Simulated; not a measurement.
# Ti3Al: 5 runs along one coordinate

System: Ti3Al (4 atoms in the cell).
Method: DFT PBE, scalar-relativistic, plane waves, PAW, PAW set soft_1, no spin polarisation.

The 5 runs differ only in the geometry, by a strain of the cell at fixed fractional positions. Against run 3, the strain is εxx = η and εyy = η. The structure derives from a Materials Project entry.

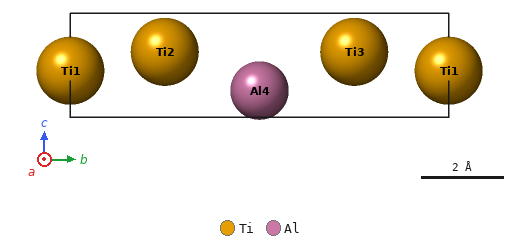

Figure 1. The structure of run 3 (spheres-only view of the cell of the calculation, set on other vectors, along the a axis; atoms are numbered from 1 in the order of the input). An atom can appear more than once, as a periodic image.

## Input of run 3
```yaml
crystal:
  lattice:
    - [2.9297375378, 0.0, 0.0]
    - [-1.4648687689, 2.5372271341, 0.0]
    - [0.0, 0.0, 9.2315308735]
  atoms:
    - { symbol: Ti, position: [0.5512979704, 0.3333333333, 0.0] }
    - { symbol: Ti, position: [0.3697595943, 0.6666666667, 0.75045757] }
    - { symbol: Ti, position: [0.3697595943, 0.6666666667, 0.24954243] }
    - { symbol: Al, position: [0.7420931187, 0.3333333333, 0.5] }
basis:
  ecutwfc: 520.0
kpoints:
  mp_grid: { grid: [15, 15, 6] }
hamiltonian:
  xc: pbe
  pseudopotentials: { kind: paw, paw: { folder: soft_1 } }
scf:
  occupations: { method: gaussian, width: 0.15 }
output:
  forces: true
  stress: true
  eigenvalues: true
```

Command:
```bash
dft run input.yaml --threads 2 --pin off --max-ram 4096MiB --backend cpu --events-out ev --progress --plain --runs-dir out
```

Lattice vectors (Å) and fractional positions of run 3:
```
   2.929738    0.000000    0.000000
  -1.464869    2.537227    0.000000
   0.000000    0.000000    9.231531
Ti  0.551298  0.333333  0.000000
Ti  0.369760  0.666667  0.750458
Ti  0.369760  0.666667  0.249542
Al  0.742093  0.333333  0.500000
```

Run 4 differs from it as follows:
```diff
-    - [2.9297375378, 0.0, 0.0]
-    - [-1.4648687689, 2.5372271341, 0.0]
+    - [2.9883322885, 0.0, 0.0]
+    - [-1.4941661443, 2.5879716768, 0.0]
```

## Results, with one run withheld

| run | strain parameter η (%) | free energy per atom, from the lowest run given (meV) | pressure (GPa) |
| --- | --- | --- | --- |
| 1 | −4.0000 | 40.14 | 9.45 |
| 2 | −2.0000 | 8.18 | 4.20 |
| 3 | 0.0000 | 0.00 | −0.26 |
| 4 | 2.0000 | ? | ? |
| 5 | 4.0000 | 44.50 | −7.15 |

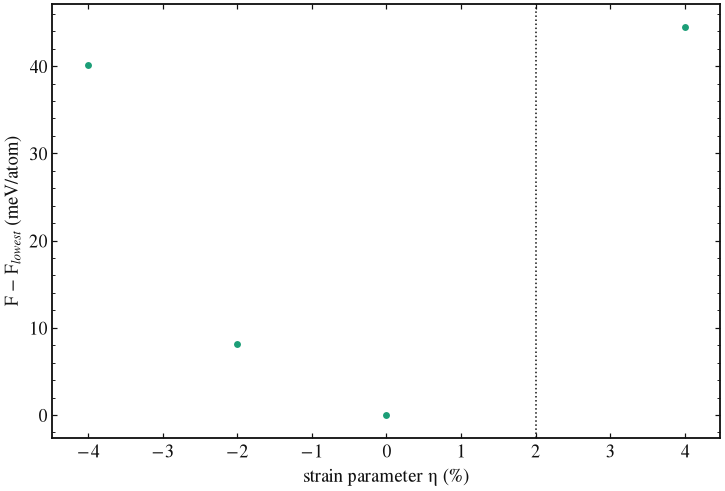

Figure 2. Free energy per atom of the runs given; the dotted line marks run 4.

Estimate the energy of run 4 from the others.

A quadratic polynomial in the coordinate, fitted to the 4 runs given, misses them by at most 0.76 meV per atom. With x = η + 0.5000, it reads F = −0.19926 − 2.0821 x + 2.6748 x² (meV per atom). At run 4 it gives 11.31 meV per atom, and the run itself gives 12.97. The fit has its minimum at η = −0.1108 %. The fit misses that run by 1.66 meV per atom.

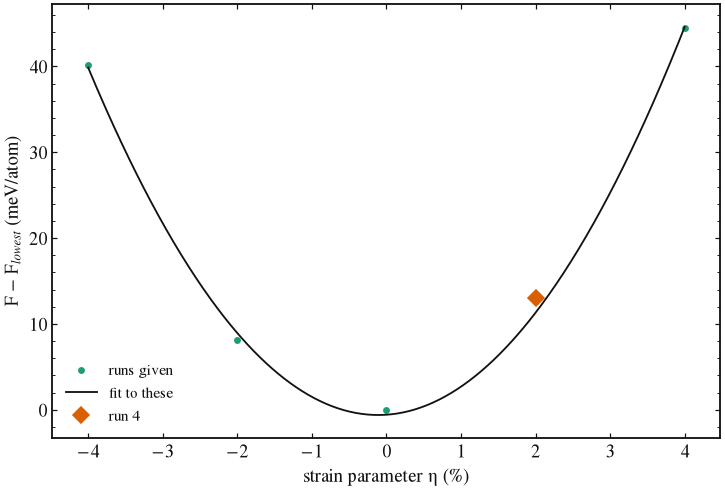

Figure 3. The fit and the withheld run.

## Output, shortened to warnings, some set-up lines, iterations and results (run 4)
```
Basis set: ecut = 520 eV, 1967 PW (Γ), exchange–correlation on 48×48×144 points (8 copies of the dense FFT grid, shifted against one another)
Symmetry: 2 space group operations
k-points: 452 of 1350 (time reversal used)
Initial density: superposition of atomic densities (chi_scale 0.1, normalization cell, long waves kept (reshape's long-wave potential 0.04 eV rms))
[...]
SCF iter   1: F=—  HF=-8037.715084 eV  |F-HF|=—  |Δ(HF+E_count)|=         —  Δρ=5.11e-2  dr2=6.24e0  ethr=3.10e-3  ⟨swp⟩=4.7  Hψ=39804  notcnv=0
SCF iter   2: F=—  HF=-8037.125516 eV  |F-HF|=—  |Δ(HF+E_count)|=   5.90e-1  Δρ=2.40e-2  dr2=1.94e0  ethr=3.10e-3  ⟨swp⟩=2.1  Hψ=19008  notcnv=0  defer=12
SCF iter   3: F=—  HF=-8036.871020 eV  |F-HF|=—  |Δ(HF+E_count)|=   2.54e-1  Δρ=5.91e-3  dr2=1.27e-1  ethr=3.10e-3  ⟨swp⟩=2.0  Hψ=15289  notcnv=0  defer=12
SCF iter   4: F=—  HF=-8036.850604 eV  |F-HF|=—  |Δ(HF+E_count)|=   2.04e-2  Δρ=1.29e-3  dr2=3.95e-3  ethr=3.26e-4  ⟨swp⟩=1.4  Hψ=14866  notcnv=0  defer=10
SCF iter   5: F=—  HF=-8036.850585 eV  |F-HF|=—  |Δ(HF+E_count)|=   1.85e-5  Δρ=3.89e-4  dr2=3.93e-4  ethr=1.01e-5  ⟨swp⟩=2.0  Hψ=14222  notcnv=0  defer=10
SCF iter   6: F=—  HF=-8036.850552 eV  |F-HF|=—  |Δ(HF+E_count)|=   3.35e-5  Δρ=1.08e-4  dr2=2.64e-5  ethr=1.01e-6  ⟨swp⟩=1.3  Hψ=11094  notcnv=0  defer=10
SCF iter   7: F=—  HF=-8036.850535 eV  |F-HF|=—  |Δ(HF+E_count)|=   1.65e-5  Δρ=2.56e-5  dr2=7.06e-7  ethr=6.78e-8  ⟨swp⟩=1.9  Hψ=12398  notcnv=0  defer=10
SCF iter   8: F=-8036.850535 eV  HF=-8036.850535 eV  |F-HF|=3.63e-8  |Δ(HF+E_count)|=   6.84e-8  Δρ=4.92e-6  dr2=4.45e-8  ethr=2.56e-10  ⟨swp⟩=5.7  Hψ=44931  notcnv=0
SCF 1 converged in 8 iterations: F = -8036.850535 eV  dr2 = 4.45e-8
SCF converged after 8 iterations
Free energy (F): -8036.850535 eV
Harris-Foulkes:  -8036.850535 eV  (|F-HF|=3.63e-8)
Internal energy: -8036.801826 eV  (E = F + TS)
E sigma→0 (E₀):  -8036.826181 eV
Entropy (-TS):   -0.048709 eV (-12.177 meV/atom)
Fermi energy:    11.109394 eV
--- Per-component energies (eV) ---
  E_band       = -527.091470
  E_kinetic    = 861.540884
  E_local      = -3732.835908  (includes V_loc(G=0)·N_el)
  E_nonlocal   = 191.442757
  E_hartree    = 1570.201684
  E_xc         = -384.726242
  E_vxc        = -463.592471  (∫ρ·V_xc dr)
  E_paw        = -3595.369714  (= ΣΔE_a)
  E_vpaw       = -524.045917  (= ΣTr[D̂ρ^β])
  E_aug_tail   = -0.000085  (compensation charges beyond the density's cutoff)
  E_ewald      = -2947.055203
  E_smearing   = -0.048709  (= −TS)
  E_closure    = -0.000000  (closes the sum)
  Σ components = -8036.850535   (vs F -8036.850535, Δ=0.00e0)
--- Forces (eV/Å), atoms counted from 1 ---
  atom   1  Ti     0.61985562    -0.16458859     0.00000000
  atom   2  Ti    -0.20607460     0.10613543     0.00550245
  atom   3  Ti    -0.20607460     0.10613543    -0.00550245
  atom   4  Al    -0.20770442    -0.04768093     0.00000000
  max |Σ_I F_I| component: 2.01e-6 eV/Å
--- Stress (GPa, compression-positive) ---
       -4.817675      -1.628664       0.000000
       -1.628664      -5.566261       0.000000
        0.000000       0.000000      -1.678169
  P = ⅓ Tr σ = -4.0207 GPa (-40.207 kbar)
```

Run times: 5 timed runs behind this (PBE single point; inputs of 4 atoms) took 72 to 97 s of wall time each (median 75 s), on 2 threads of Arm Neoverse N1. The hosts were shared, and the program was a development build.
